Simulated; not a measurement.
# The band structure of TlCl

TlCl in the cubic space group Pm3̄m; a = 3.834 Å. The plot shows bands taken from a PBE calculation by the program (a plane-wave cutoff of 420 eV and 6 × 6 × 6 k-points). Dots are the computed points. Zero is the top of the valence band.

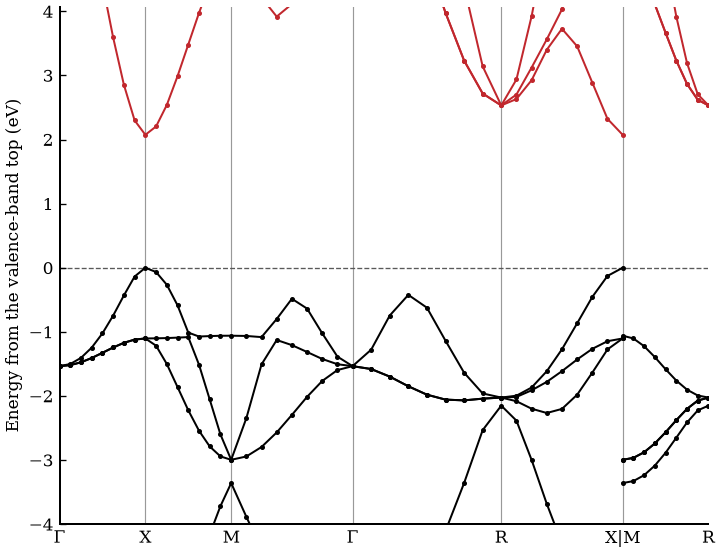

Both band edges lie at X on this path. The smallest gap on the path, 2.07 eV, is a vertical one to within 0.01 eV. Gaps from PBE tend to fall short of measured ones, often by a third or more. The run leaves out spin–orbit coupling, which for Tl splits and shifts bands noticeably.

| point | highest filled (eV) | lowest empty (eV) | difference (eV) |
| --- | --- | --- | --- |
| Γ | −1.54 | 7.79 | 9.32 |
| X | 0.00 | 2.07 | 2.07 |
| M | −1.06 | 4.88 | 5.94 |
| R | −2.02 | 2.53 | 4.56 |

Some of these levels lie outside the frame of the plot.

Measured cost: 0.64 s on 4 threads of Arm Neoverse V2, shared host (SCF and bands, PBE, TlCl, 2 atoms, k-mesh 6×6×6, cutoff 420 eV).
